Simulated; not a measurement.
## The (111) face of fcc Al (4-atom slab): surface electronic structure

Aim: the bands that angle-resolved photoemission would see on the (111) face of fcc Al (4-atom slab), and the vacuum level.

Measurements to set the runs against:
- Work function, clean Al(111): 4.24 eV (quoted literature experimental value). Quoted in “Microstructure, Corrosion and Mechanical Properties of TiC Particles/Al-5Mg Composite Fillers for Tungsten Arc Welding of 5083 Aluminum Alloy”, 2019, pmc:6766326.

Method: DFT, PBEsol, plane-wave PAW, scalar-relativistic; PAW set soft_1.

### Step 1. Set-up

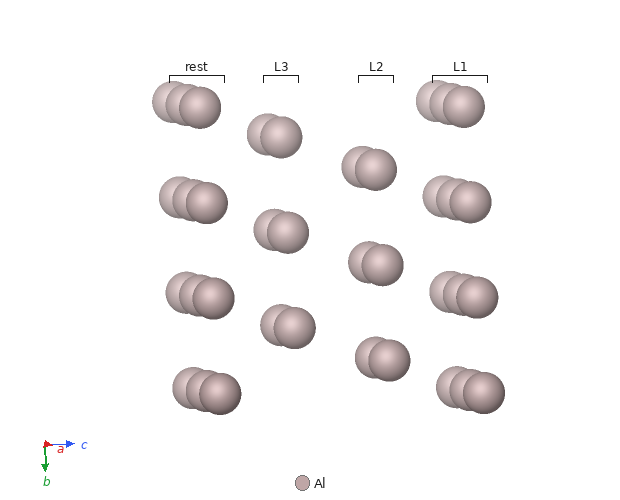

The starting structure, seen from the side, with the c axis across the page (aluminium light grey). 2×3×1 cells are drawn. Some periodic images of atoms are drawn too.

The cell holds 4 atoms: 4 Al. Its edges and angles: a = 2.864 Å, b = 2.864 Å, c = 21.015 Å, α = 90.0°, β = 90.0°, γ = 60.0°. It derives from Al. How the cell was made: stoichiometric; both faces alike; layers: 4. Regions: L1, 1 atom (1 Al); L2, 1 atom (1 Al); L3, 1 atom (1 Al); rest, 1 atom (1 Al). Vacuum lies along c.

Coordinates:

```cif
data_structure
_symmetry_space_group_name_H-M 'P 1'
_symmetry_Int_Tables_number 1
_cell_length_a 2.8638
_cell_length_b 2.8638
_cell_length_c 21.0148
_cell_angle_alpha 90.000
_cell_angle_beta 90.000
_cell_angle_gamma 60.000
_cell_volume 149.26
loop_
_atom_site_label
_atom_site_type_symbol
_atom_site_fract_x
_atom_site_fract_y
_atom_site_fract_z
_atom_site_occupancy
Al1 Al 0.00000 0.00000 0.66690 1
Al2 Al 0.66667 0.66667 0.55563 1
Al3 Al 0.33333 0.33333 0.44437 1
Al4 Al 0.00000 0.00000 0.33310 1
```

### Step 2. Relaxation

Levels and vacuum steps follow bond lengths, so the atoms are relaxed first. 2 atoms are held to stand for the bulk.

Contents of input.yaml:

```yaml
crystal:
  lattice:
    - [2.8637824638, 0.0, 0.0]
    - [1.4318912319, 2.4801083646, 0.0]
    - [0.0, 0.0, 21.0148057707]
  atoms:
    - { symbol: Al, position: [0.0, 0.0, 0.666901513] }
    - { symbol: Al, position: [0.666666667, 0.666666667, 0.555633838] }
    - { symbol: Al, position: [0.333333333, 0.333333333, 0.444366162] }
    - { symbol: Al, position: [0.0, 0.0, 0.333098487] }
kpoints:
  mp_grid: { grid: [12, 12, 1] }
scf:
  occupations: { method: fermi_dirac, width: 0.05 }
  n_extra_bands: 8
hamiltonian:
  xc: pbesol
  pseudopotentials: { kind: paw, paw: { folder: soft_1 }, xc_functional: pbe }
output:
  forces: true
  write_potential: true
  volumetric_format: []
relax:
  f_tol: 0.03
  max_steps: 45
  constraints: [{ sites: [1, 2] }]
```

The run is started by

```bash
$ dft run input.yaml --threads 4 --pin off --max-ram 11264MiB --backend cpu --events-out ev --progress --plain --runs-dir out
```

Numbers of over 12 decimals in the logs are rounded to 6 here.

What it wrote:

```text
scf.n_extra_bands = 8 over 6 filled bands (N_el = 12.0): the run solves 14 bands
Engine: dft, aarch64-unknown-linux-gnu
Pseudopotentials: kind: paw
Pseudopotential: Al, paw, valence charge 3, recommended cutoff 420 eV (normal), soft_1/Al.paw
Functional definition: PBEsol
  exchange = pbesol_x
  correlation = pbesol_c
Crystal: 4 atoms, lattice volume = 149.257 Å³
Basis set: ecut = 420 eV, 2951 PW (Γ), exchange–correlation on 40×40×288 points (8 copies of the dense FFT grid, shifted against one another)
Bands: 14, of which v1, the nominal top of the filled ones, is band 6 counted from 1 (5 counted from 0)
Symmetry: 12 space group operations
Space group: P-3m1 (ITA 164), of the structure as read, at distance tolerance 5.3e-5 Å
k-points: 19 of 144
Non-local potential: Al, projectors of the file, l = 0: 2, l = 1: 2, l = 2: 1
PAW form: soft (Blöchl's): semilocal exchange-correlation on the pseudo side does not see the compensation charge
PAW frozen core: Al, regenerated for the run's functional, and the local potential with it (the file was generated under x = pbe(κ = 0.804, μ = 0.219515), c = pbe(β = 0.066725))
PAW one-centre angular grid: Al, 110 points (default); XC on 64 Gauss nodes
Initial density: superposition of atomic densities (neutral atoms: chi_scale 0, normalization atom)
Initial wavefunctions: pseudopotential atomic-orbital guess
Functional: x = pbesol(κ = 0.804, μ = 0.123457), c = pbesol(β = 0.046)
SCF iter   1: F=—  HF=-2097.978603 eV  |F-HF|=—  |Δ(HF+E_count)|=         —  Δρ=1.91e-2  dr2=4.46e0  ethr=3.10e-3  ⟨swp⟩=9.7  Hψ=2479  notcnv=0  defer=5
preconditioner: auto → LDOS  [metal: Δε(μ)=0.104 eV  Ē_g=8.269 eV  σ=0.050 eV  W_gap=0.46  n_scr=10 (ndim 8)  ℏωp=10.5 eV  f_vac=0.410  D(μ)=1.91/eV (n_scr^D=10)  β→1.0]
SCF iter   2: F=—  HF=-2097.306149 eV  |F-HF|=—  |Δ(HF+E_count)|=   6.72e-1  Δρ=7.21e-3  dr2=1.14e-1  ethr=3.10e-3  ⟨swp⟩=3.2  Hψ=622  notcnv=0  defer=34
SCF iter   3: F=—  HF=-2097.309337 eV  |F-HF|=—  |Δ(HF+E_count)|=   3.19e-3  Δρ=1.93e-3  dr2=3.75e-2  ethr=9.53e-4  ⟨swp⟩=2.4  Hψ=424  notcnv=0  defer=34
SCF iter   4: F=—  HF=-2097.302883 eV  |F-HF|=—  |Δ(HF+E_count)|=   6.45e-3  Δρ=6.45e-4  dr2=6.14e-3  ethr=3.13e-4  ⟨swp⟩=2.6  Hψ=428  notcnv=0  defer=33
SCF iter   5: F=—  HF=-2097.302147 eV  |F-HF|=—  |Δ(HF+E_count)|=   7.37e-4  Δρ=1.97e-4  dr2=3.56e-4  ethr=5.12e-5  ⟨swp⟩=1.7  Hψ=328  notcnv=0  defer=33
SCF iter   6: F=-2097.302109 eV  HF=-2097.302108 eV  |F-HF|=1.96e-7  |Δ(HF+E_count)|=   3.83e-5  Δρ=3.65e-5  dr2=1.02e-5  ethr=1.88e-7  ⟨swp⟩=11.1  Hψ=1884  notcnv=0
SCF 1 converged in 6 iterations: F = -2097.302109 eV  dr2 = 1.02e-5
  greatest PAW one-centre occupation: 0.465 electrons in one spin orbital (limit 2), on the Al atom at site 3 (counted from 0), in its partial waves of l = 0
relax step   1: F+E_penalty+E_count = -2097.30210866 eV  Δ(F+E_penalty+E_count) = +0.000e0 eV  max|allowed force component| = 6.141e-2 eV/Å  Δτ_max = 0.0000 Å  (6 SCF iters, dr2 threshold 2.25e-5 eV, accepted)
Initial density: handed on by an earlier stage of this run
Initial wavefunctions: those handed on with the density
iter 1 solved again at ethr=6.05e-5 eV; its pass at ethr=3.10e-3 eV (dr2=7.27e-3 eV) is discarded
SCF iter   1: F=—  HF=-2097.304288 eV  |F-HF|=—  |Δ(HF+E_count)|=         —  Δρ=7.59e-4  dr2=7.34e-3  ethr=6.05e-5  ⟨swp⟩=2.5  Hψ=1246  notcnv=0  defer=34
preconditioner: auto → LDOS  [metal: Δε(μ)=0.008 eV  Ē_g=7.940 eV  σ=0.050 eV  W_gap=0.04  n_scr=10 (ndim 8)  ℏωp=10.5 eV  f_vac=0.438  D(μ)=2.23/eV (n_scr^D=10)  β→1.0]
SCF iter   2: F=—  HF=-2097.303374 eV  |F-HF|=—  |Δ(HF+E_count)|=   9.15e-4  Δρ=4.17e-4  dr2=9.16e-4  ethr=6.05e-5  ⟨swp⟩=2.2  Hψ=330  notcnv=0  defer=34
SCF iter   3: F=—  HF=-2097.303326 eV  |F-HF|=—  |Δ(HF+E_count)|=   4.76e-5  Δρ=1.27e-4  dr2=1.38e-4  ethr=7.64e-6  ⟨swp⟩=2.2  Hψ=353  notcnv=0  defer=34
SCF iter   4: F=—  HF=-2097.303309 eV  |F-HF|=—  |Δ(HF+E_count)|=   1.74e-5  Δρ=5.21e-5  dr2=3.09e-5  ethr=1.15e-6  ⟨swp⟩=1.8  Hψ=304  notcnv=0  defer=34
SCF iter   5: F=—  HF=-2097.303328 eV  |F-HF|=—  |Δ(HF+E_count)|=   1.89e-5  Δρ=1.09e-5  dr2=1.39e-6  ethr=2.58e-7  ⟨swp⟩=2.1  Hψ=295  notcnv=0  defer=34
SCF iter   6: F=-2097.303328 eV  HF=-2097.303328 eV  |F-HF|=1.68e-8  |Δ(HF+E_count)|=   1.78e-8  Δρ=1.20e-6  dr2=3.33e-8  ethr=8.33e-10  ⟨swp⟩=8.6  Hψ=1560  notcnv=0
SCF 2 converged in 6 iterations: F = -2097.303328 eV  dr2 = 3.33e-8
relax step   2: F+E_penalty+E_count = -2097.30332766 eV  Δ(F+E_penalty+E_count) = -1.219e-3 eV  max|allowed force component| = 2.272e-2 eV/Å  Δτ_max = 0.0315 Å  (6 SCF iters, accepted)
NSCF: frozen V_eff on 19 k-points
the band table was solved once a step of the walk had ended and its energy, with any forces and stress, was formed, with the checks that follow a solve (3047 applications of the Hamiltonian). They found nothing against the state; the energy, forces and stress were not computed again (output.eigenvalues in the input reference)
WARN: The output density's exchange-correlation potential varies sharply where the density is thin. Do not read a vacuum level from v_tot or v_xc, or from such a field of the output density. On a cell that repeats whose density bears no net charge and no dipole along the vacuum's axis use v_es (v_loc + v_h of the components); under efield.dipole_correction with no amplitude use v_es + v_field, which holds any externa [...]
SCF converged after 6 iterations
Free energy (F): -2097.303328 eV
Harris-Foulkes:  -2097.303328 eV  (|F-HF|=1.68e-8)
Internal energy: -2097.286496 eV  (E = F + TS)
E sigma→0 (E₀):  -2097.294912 eV
Entropy (-TS):   -0.016832 eV (-4.208 meV/atom)
Fermi energy:    1.278570 eV
--- Per-component energies (eV) ---
  E_band       = -34.932813
  E_kinetic    = 86.712118
  E_local      = -1982.528943  (includes V_loc(G=0)·N_el)
  E_nonlocal   = 40.503956
  E_hartree    = 974.259526
  E_xc         = -147.367926
  E_vxc        = -114.421595  (∫ρ·V_xc dr)
  E_paw        = -1826.725494  (= ΣΔE_a)
  E_vpaw       = -13.707760  (= ΣTr[D̂ρ^β])
  E_aug_tail   = -0.000011  (compensation charges beyond the density's cutoff)
  E_ewald      = 757.783722
  E_core_change = 0.076556  (= ΣΔE_core)
  E_smearing   = -0.016832  (= −TS)
  E_closure    = -0.000000  (closes the sum)
  Σ components = -2097.303328   (vs F -2097.303328, Δ=0.00e0)
--- Forces (eV/Å), atoms counted from 1 ---
  atom   1  Al    -0.00000000     0.00000000     0.02271601
  atom   2  Al    -0.00000000     0.00000000    -0.22638959
  atom   3  Al     0.00000000    -0.00000000     0.22638959
  atom   4  Al    -0.00000000    -0.00000000    -0.02271601
  max |Σ_I F_I| component: 1.85e-17 eV/Å
--- Band table (eV; the first three rows and the last of 19) ---
  k-point 0: bands = [... 2 lower, -6.7782, -4.5486, -2.0891, 0.8107, 3.4201, 4.9985, 5.3243, 7.2038, ... 4 higher]
  k-point 1: bands = [... 2 lower, -6.6138, -4.3844, -1.9328, 0.9663, 3.5748, 5.1600, 5.4887, 7.3562, ... 4 higher]
  k-point 2: bands = [... 2 lower, -6.1220, -3.8939, -1.4646, 1.4269, 4.0154, 5.6082, 5.9526, 6.5517, ... 4 higher]
  k-point 18: bands = [... 2 lower, -1.7050, -0.8724, -0.8724, -0.7679, 0.6716, 0.6716, 1.6712, 3.1675, ... 4 higher]
--- Relaxed structure (2 steps of the walk, 2 accepted, 0 SCFs on fresh bases) ---
  F+E_penalty+E_count = -2097.30332766 eV   max|allowed force component| = 2.272e-2 eV/Å
  atoms:
    - { symbol: Al, position: [-8.146857008797714e-19, 0, 0.665402] }
    - { symbol: Al, position: [0.666667, 0.666667, 0.555633838] }
    - { symbol: Al, position: [0.333333, 0.333333, 0.444366] }
    - { symbol: Al, position: [8.146857008797718e-19, 0, 0.334598] }
```

Wall time 1.9 s (4 threads of Arm Neoverse V1, shared host); peak memory 0.39 GiB; 6.9 s of CPU time.

Step by step:

| step | energy less that of the first step (eV) | largest force component (eV/Å) |
| --- | --- | --- |
| 1 | 0.0000 | 0.0614 |
| 2 | -0.0012 | 0.0227 |

The run keeps the 12 symmetry operations that it works with, so distortions that break them were not tested.

The atoms that moved most (Å):

| atom | dx | dy | dz | length |
| --- | --- | --- | --- | --- |
| Al4 | 0.000 | 0.000 | 0.032 | 0.032 |
| Al1 | 0.000 | 0.000 | -0.032 | 0.032 |

Final coordinates:

```xyz
4
Lattice="2.8638 0.0000 0.0000 1.4319 2.4801 0.0000 0.0000 0.0000 21.0148" Properties=species:S:1:pos:R:3
Al    0.0000    0.0000   13.9833
Al    2.8638    1.6534   11.6765
Al    1.4319    0.8267    9.3383
Al    0.0000    0.0000    7.0315
```

Numbers from this step:

```
free energy               : -2097.3033 eV
energy at zero smearing   : -2097.2949 eV
smearing term TS          : 0.01683 eV
Fermi energy              : 1.279 eV
symmetry operations       : 12
work function, upper face : 4.080 eV
work function, lower face : 4.080 eV
```

The relaxation ends 0.3 meV an atom lower, with a largest force component of 0.023 eV/Å on the free atoms.

(Continued in part 2 of 2.)

[Logs are printed without paths, hosts, clocks, repeated set-up lines and the standing remarks that a program may print on its own settings, such as how far it seeks lower states.]

[Hosts, paths, dates, database ids (printed as entryN), source tags and the programs' standing remarks are cut or masked in the printed files.]

[Maps of the electrostatic potential energy from the program leave out the sawtooth potential of an applied field or a dipole correction, so their vacuum need not be flat; work functions include it.]
